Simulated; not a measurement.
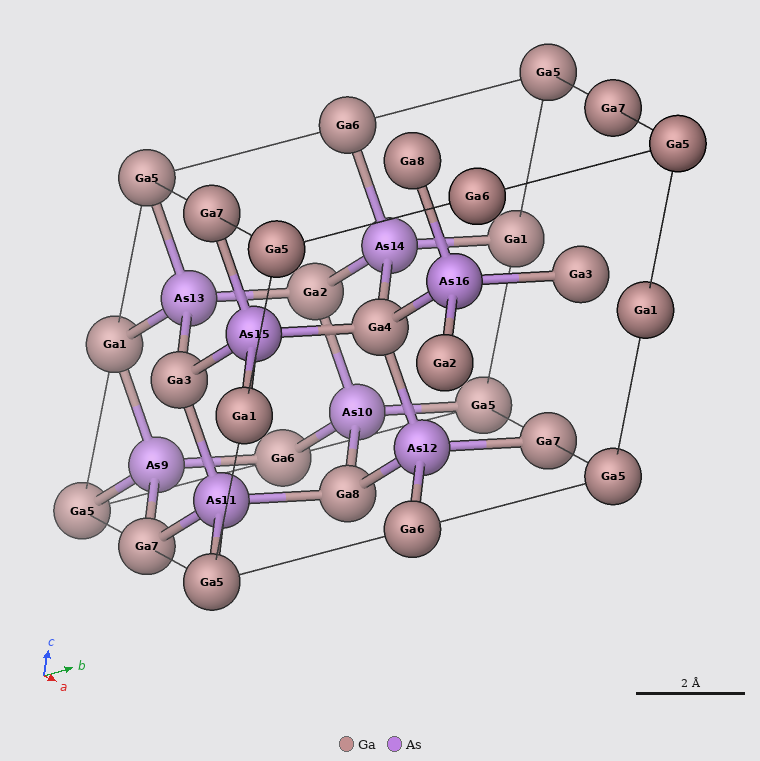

*The structure as given in the input (ball-and-stick view of the cell of the calculation, seen slightly off an axis; atoms are numbered from 1 in the order of the input).*

Run report: GaAs, single-point calculation (part 1 of 2)

System: GaAs (F-43m, 16 atoms in the cell).
Method: DFT HSE06, scalar-relativistic, plane waves, PAW, no spin polarisation (unnamed code).

The structure derives from a Materials Project entry. It belongs to a series of runs on one base structure; here: the perfect crystal in a cell of 16 atoms. Figures and captions count atoms from 1; the log counts them from 0 in places.

Log:
```
Warning: output.stress: scf.convergence.dr2_threshold = 1e-7 eV (the SCF's general default) is looser than the 1.6e-9 eV advised for a printed stress (1e-10 eV for each atom of the cell: 16). What an SCF threshold leaves in a stress goes as its square root, and in the free energy as the threshold itself, and one threshold admits the most on a small cell: of the crystals measured, under no hybrid functional and no lock of the moments, on runs that ended without the residual-converged pass, on stresses that held no estimate of that error, the worst erred by over 100 MPa in a component at 1e-7 eV an atom and by under 5 at 1e-10. Set scf.convergence.dr2_threshold to 1.6e-9 eV or tighter. The threshold is an SCF's pass mark: one that does not reach it within its budget of iterations ends unconverged, or closes short of it on a stop that the run arms, and scf.convergence.dr2_threshold's page says what that costs each kind of run
Warning: output.stress: scf.exx.energy_threshold = 1e-6 eV is looser than the 1.6e-7 eV advised for a stress under a hybrid functional (1e-8 eV for each atom of the cell: 16). Every SCF of the exchange loop can meet its threshold on dr2 while the loop round them stops early: no threshold on dr2 bounds what that leaves in the stress. Set scf.exx.energy_threshold to 1.6e-7 eV or tighter. The threshold is the loop's pass mark: a loop that does not reach it within its budget of cycles ends unconverged, and scf.exx.energy_threshold's page has the law
Engine: dft, x86_64-unknown-linux-gnu
Pseudopotentials: kind: paw
Pseudopotential: Ga, paw, valence charge 13, recommended cutoff 420 eV (normal), Ga.paw
Pseudopotential: As, paw, valence charge 15, recommended cutoff 420 eV (normal), As.paw
Functional definition: HSE06
  parameter a = 0.25
  parameter omega = 0.11/bohr
  exchange = pbe_x - a*pbe_x_sr(omega) + a*exact_x_sr(omega)
  correlation = pbe_c
Crystal: 16 atoms, lattice volume = 366.906 Å³
Basis set: ecut = 420 eV, 7239 PW (Γ), exchange–correlation on 108×108×108 points (8 copies of the dense FFT grid, shifted against one another)
Bands: 135, of which v1, the nominal top of the filled ones, is band 112 counted from 1 (111 counted from 0)
Symmetry: 192 space group operations
Space group: F-43m (ITA 216), of the structure as read, at distance tolerance 7.2e-5 Å
k-points: 3 of 8
Non-local potential: Ga, projectors of the file, l = 0: 2, l = 1: 2, l = 2: 3, l = 3: 1
Non-local potential: As, projectors of the file, l = 0: 2, l = 1: 2, l = 2: 3, l = 3: 1
PAW form: soft (Blöchl's): semilocal exchange-correlation on the pseudo side does not see the compensation charge
PAW frozen core: Ga, regenerated for the run's functional, and the local potential with it (the file was generated under x = pbe(κ = 0.804, μ = 0.2195149727645171), c = pbe(β = 0.06672455060314922))
PAW frozen core: As, regenerated for the run's functional, and the local potential with it (the file was generated under x = pbe(κ = 0.804, μ = 0.2195149727645171), c = pbe(β = 0.06672455060314922))
PAW one-centre angular grid: Ga, 590 points (default); XC on 64 Gauss nodes
PAW one-centre angular grid: As, 590 points (default); XC on 64 Gauss nodes
Initial density: superposition of atomic densities (neutral atoms: chi_scale 0, normalization atom), corrected by the library's trained network
Initial wavefunctions: pseudopotential atomic-orbital guess
Functional: x = pbe(κ = 0.804, μ = 0.2195149727645171), c = pbe(β = 0.06672455060314922), warm-up for x = pbe(κ = 0.804, μ = 0.2195149727645171) + 0.25 (exact − pbe) at short range (hse, ω = 0.20786987370883472 Å⁻¹), c = pbe(β = 0.06672455060314922); HSE06 as pw.x's `hse` composes it (authors' and Libxc's form: `xc: wpbeh`)
SCF iter   1: F=—  HF=-69117.392930 eV  |F-HF|=—  |Δ(HF+E_count)|=         —  Δρ=1.58e-3  dr2=3.80e-3  ethr=1.77e-3  ⟨swp⟩=6.7  Hψ=1552  notcnv=0
preconditioner: auto → none  [insulator: Δε(μ)=0.398 eV  Ē_g=14.562 eV  σ=0.010 eV  W_gap=1.00  n_scr=112 (ndim 8)  ℏωp=23.3 eV  f_vac=0.093  D(μ)=0.00/eV (n_scr^D=0)]
SCF iter   2: F=—  HF=-69117.394831 eV  |F-HF|=—  |Δ(HF+E_count)|=   1.90e-3  Δρ=6.24e-4  dr2=6.42e-4  ethr=1.69e-6  ⟨swp⟩=5.7  Hψ=1396  notcnv=0  defer=1
SCF iter   3: F=—  HF=-69117.395151 eV  |F-HF|=—  |Δ(HF+E_count)|=   3.20e-4  Δρ=2.18e-4  dr2=9.03e-5  ethr=2.87e-7  ⟨swp⟩=3.3  Hψ=864  notcnv=0  defer=1
iter 4 solved again at ethr=2.09e-9 eV; its pass at ethr=4.03e-8 eV (dr2=4.69e-6 eV) is discarded
SCF iter   4: F=-69117.395165 eV  HF=-69117.395161 eV  |F-HF|=3.87e-6  |Δ(HF+E_count)|=   1.05e-5  Δρ=5.14e-5  dr2=4.71e-6  ethr=2.09e-9  ⟨swp⟩=4.0  Hψ=1853  notcnv=0  defer=1
SCF 1 stopped early in 4 iterations: F = -69117.395165 eV  dr2 = 4.71e-6
  greatest PAW one-centre occupation: 0.999 electrons in one spin orbital (limit 2), on the As atom at site 15 (counted from 0), in its partial waves of l = 2
Initial density: handed on by an earlier stage of this run
Initial wavefunctions: those handed on with the density
Functional: x = pbe(κ = 0.804, μ = 0.2195149727645171) + 0.25 (exact − pbe) at short range (hse, ω = 0.20786987370883472 Å⁻¹), c = pbe(β = 0.06672455060314922); HSE06 as pw.x's `hse` composes it (authors' and Libxc's form: `xc: wpbeh`)
Exchange kernel: α = 0.2500, screened, ω = 0.2079 Å⁻¹, Wigner–Seitz truncation, v(0) = 1027.5148 eV·Å³, q-mesh 2×2×2, nearest image of the exchange supercell L = 16.07 Å, pair-density grid 30×30×30, without the augmentation charges, whose exchange is taken in its separable form by FFT convolution over the k-point mesh (sized by the pseudopotential files, 45×45×45 at the most), smooth part of the exact exchange by density-matrix convolution
Frozen-core exchange: fock
SCF iter   1: F=—  HF=-69131.709526 eV  |F-HF|=—  |Δ(HF+E_count)|=         —  Δρ=1.28e-2  dr2=2.31e-1  ethr=2.10e-8  ⟨swp⟩=11.3  Hψ=2292  notcnv=0
preconditioner: auto → none  [insulator: Δε(μ)=1.250 eV  Ē_g=17.245 eV  σ=0.010 eV  W_gap=1.00  n_scr=112 (ndim 8)  ℏωp=23.3 eV  f_vac=0.095  D(μ)=0.00/eV (n_scr^D=0)]
SCF iter   2: F=—  HF=-69131.551484 eV  |F-HF|=—  |Δ(HF+E_count)|=   1.58e-1  Δρ=2.86e-3  dr2=1.86e-2  ethr=2.10e-8  ⟨swp⟩=5.0  Hψ=1886  notcnv=0
SCF iter   3: F=—  HF=-69131.624186 eV  |F-HF|=—  |Δ(HF+E_count)|=   7.27e-2  Δρ=3.13e-3  dr2=1.18e-2  ethr=2.10e-8  ⟨swp⟩=5.0  Hψ=1760  notcnv=0
SCF iter   4: F=—  HF=-69131.622929 eV  |F-HF|=—  |Δ(HF+E_count)|=   1.26e-3  Δρ=1.11e-3  dr2=1.90e-3  ethr=2.10e-8  ⟨swp⟩=4.0  Hψ=1476  notcnv=0
SCF iter   5: F=—  HF=-69131.623027 eV  |F-HF|=—  |Δ(HF+E_count)|=   9.77e-5  Δρ=3.71e-5  dr2=1.28e-4  ethr=2.10e-8  ⟨swp⟩=4.0  Hψ=1129  notcnv=0
SCF iter   6: F=—  HF=-69131.624691 eV  |F-HF|=—  |Δ(HF+E_count)|=   1.66e-3  Δρ=2.24e-4  dr2=7.60e-5  ethr=4.48e-9  ⟨swp⟩=5.0  Hψ=1405  notcnv=0
SCF iter   7: F=-69131.624630 eV  HF=-69131.624632 eV  |F-HF|=2.25e-6  |Δ(HF+E_count)|=   5.92e-5  Δρ=1.91e-5  dr2=1.97e-6  ethr=4.48e-9  ⟨swp⟩=4.0  Hψ=1100  notcnv=0
SCF 2 stopped early in 7 iterations: F = -69131.624630 eV  dr2 = 1.97e-6
hybrid outer 1: dexx = +8.604e-2 eV, tail = 5.24e-4 eV
Exchange kernel: α = 0.2500, screened, ω = 0.2079 Å⁻¹, Wigner–Seitz truncation, v(0) = 1027.5148 eV·Å³, q-mesh 2×2×2, nearest image of the exchange supercell L = 16.07 Å, pair-density grid 30×30×30, without the augmentation charges, whose exchange is taken in its separable form by FFT convolution over the k-point mesh (sized by the pseudopotential files, 45×45×45 at the most), smooth part of the exact exchange by density-matrix convolution
Frozen-core exchange: fock
SCF iter   1: F=—  HF=-69131.625224 eV  |F-HF|=—  |Δ(HF+E_count)|=         —  Δρ=6.97e-5  dr2=1.91e-5  ethr=1.17e-6  ⟨swp⟩=5.7  Hψ=889  notcnv=0
preconditioner: auto → none  [insulator: Δε(μ)=1.345 eV  Ē_g=17.075 eV  σ=0.010 eV  W_gap=1.00  n_scr=112 (ndim 8)  ℏωp=23.3 eV  f_vac=0.094  D(μ)=0.00/eV (n_scr^D=0)]
SCF iter   2: F=—  HF=-69131.625231 eV  |F-HF|=—  |Δ(HF+E_count)|=   7.00e-6  Δρ=3.08e-5  dr2=3.19e-6  ethr=6.44e-9  ⟨swp⟩=4.0  Hψ=1378  notcnv=0
SCF iter   3: F=—  HF=-69131.625239 eV  |F-HF|=—  |Δ(HF+E_count)|=   8.03e-6  Δρ=1.55e-5  dr2=1.11e-6  ethr=7.98e-10  ⟨swp⟩=4.7  Hψ=1135  notcnv=0
SCF iter   4: F=—  HF=-69131.625239 eV  |F-HF|=—  |Δ(HF+E_count)|=   2.58e-7  Δρ=2.04e-6  dr2=3.36e-8  ethr=4.28e-10  ⟨swp⟩=3.0  Hψ=842  notcnv=0
SCF iter   5: F=—  HF=-69131.625239 eV  |F-HF|=—  |Δ(HF+E_count)|=   8.80e-8  Δρ=1.16e-6  dr2=8.35e-9  ethr=6.57e-12  ⟨swp⟩=5.0  Hψ=1423  notcnv=0  defer=1
SCF iter   6: F=-69131.625239 eV  HF=-69131.625239 eV  |F-HF|=7.16e-9  |Δ(HF+E_count)|=   1.49e-8  Δρ=4.86e-7  dr2=2.23e-9  ethr=2.85e-12  ⟨swp⟩=4.0  Hψ=1197  notcnv=0
SCF 3 converged in 6 iterations: F = -69131.625239 eV  dr2 = 2.23e-9
  Residual-converged pass: ⟨swp⟩=2.0  Hψ=439  notcnv=0  max |occ|·‖R‖ = 2.1e-6 eV (tolerance 2.4e-6 eV)  dr2=2.23e-9  dr2_onsite=1.07e-8  max |Δocc| = 0.0e0
hybrid outer 2: dexx = +1.019e-5 eV, tail = 2.97e-7 eV, Δε = 2.88e-3 eV (about 1.02e-4 eV left of the loop's levels)
Exchange kernel: α = 0.2500, screened, ω = 0.2079 Å⁻¹, Wigner–Seitz truncation, v(0) = 1027.5148 eV·Å³, q-mesh 2×2×2, nearest image of the exchange supercell L = 16.07 Å, pair-density grid 30×30×30, without the augmentation charges, whose exchange is taken in its separable form by FFT convolution over the k-point mesh (sized by the pseudopotential files, 45×45×45 at the most), smooth part of the exact exchange by density-matrix convolution
Frozen-core exchange: fock
SCF iter   1: F=—  HF=-69131.625239 eV  |F-HF|=—  |Δ(HF+E_count)|=         —  Δρ=2.52e-6  dr2=1.71e-8  ethr=6.62e-10  ⟨swp⟩=9.0  Hψ=940  notcnv=0
preconditioner: auto → none  [insulator: Δε(μ)=1.346 eV  Ē_g=17.074 eV  σ=0.010 eV  W_gap=1.00  n_scr=112 (ndim 8)  ℏωp=23.3 eV  f_vac=0.094  D(μ)=0.00/eV (n_scr^D=0)]
SCF iter   2: F=-69131.625239 eV  HF=-69131.625239 eV  |F-HF|=3.91e-9  |Δ(HF+E_count)|=   1.03e-8  Δρ=6.32e-7  dr2=1.90e-9  ethr=6.00e-12  ⟨swp⟩=4.0  Hψ=1169  notcnv=0
SCF 4 converged in 2 iterations: F = -69131.625239 eV  dr2 = 1.90e-9
  Residual-converged pass: ⟨swp⟩=2.0  Hψ=633  notcnv=0  max |occ|·‖R‖ = 2.3e-6 eV (tolerance 2.4e-6 eV)  dr2=1.89e-9  dr2_onsite=3.88e-9  max |Δocc| = 0.0e0
```

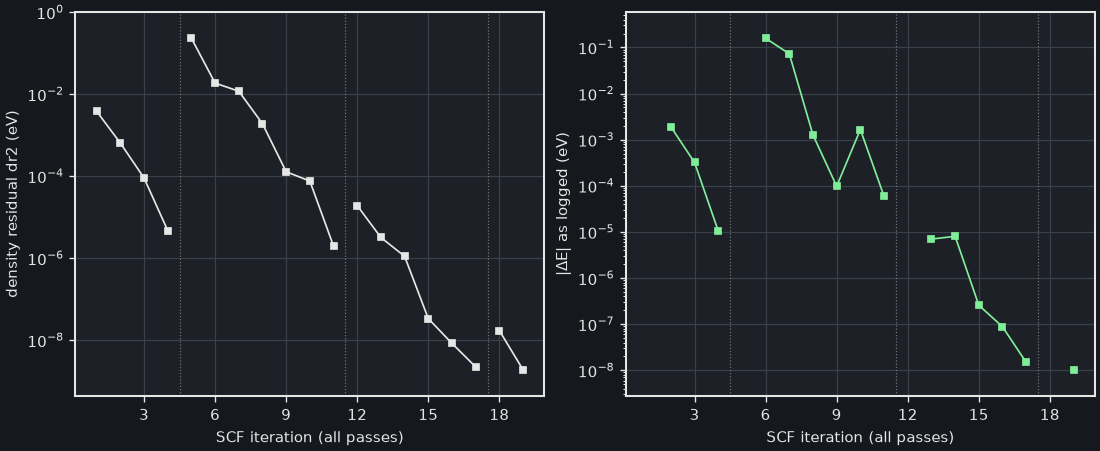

*Convergence of the self-consistent field: density residual dr2 and size of the energy change against the SCF iteration. The run starts with a semilocal functional; after that each stretch between dotted lines is one SCF of the hybrid functional between two exact rebuilds of the exchange operator by the outer loop. Early passes are stopped at a loose threshold.*

The passes take 4, 7, 6 and 2 iterations.

```
hybrid outer 3: dexx = +4.086e-9 eV, tail = 1.17e-8 eV, Δε = 8.09e-5 eV (about 3.08e-5 eV left of the loop's levels), ΔF = 1.25e-16 eV/Å (tail 6.38e-4)
hybrid SCF converged: 3 outer / 15 inner (+4 warm-up), last move |dexx| = 4.09e-9 eV, tail = 1.17e-8 eV
Stability not checked: this state was not tested for a lower state beside it, because the functional holds exact exchange (a hybrid, or Hartree-Fock), whose exchange loop this test does not read (fock_operator; see scf.lower_state_search)
Free energy (F): -69131.625239 eV
Frozen-core exchange: fock
Harris-Foulkes:  -69131.625239 eV  (|F-HF|=3.91e-9)
Internal energy: -69131.625239 eV  (E = F + TS)
E sigma→0 (E₀):  -69131.625239 eV
Fermi energy:    8.262410 eV
--- Per-component energies (eV) ---
  E_band       = -3130.195711
  E_kinetic    = 1741.340048
  E_local      = -31545.158355  (includes V_loc(G=0)·N_el)
  E_nonlocal   = -1954.757412
  E_hartree    = 15916.550141
  E_xc         = -953.062106
  E_vxc        = -877.609145  (∫ρ·V_xc dr)
  E_exx        = -874.932319  (= α·E_x^exact, valence–valence)
  E_paw        = -29974.482421  (= ΣΔE_a)
  E_vpaw       = -577.240576  (= ΣTr[D̂ρ^β])
  E_aug_tail   = -0.000884  (compensation charges beyond the density's cutoff)
  E_ewald      = -21481.937946
  E_core_change = -5.183982  (= ΣΔE_core)
  E_smearing   = -0.000000  (= −TS)
  E_closure    = -0.000001  (closes the sum)
  Σ components = -69131.625239   (vs F -69131.625239, Δ=0.00e0)
```

Cost: the HSE06 single point behind this (16 atoms in its input) needed 30 s of wall time on 8 threads of Intel Xeon 6975P-C (Granite Rapids), with a peak memory of 3.1 GiB. Command: `dft run input.yaml --threads 8 --pin off --max-ram 20480MiB --backend cpu --events-out ev --progress --plain --runs-dir out`. The host was shared with other jobs. The unnamed code was a development build.
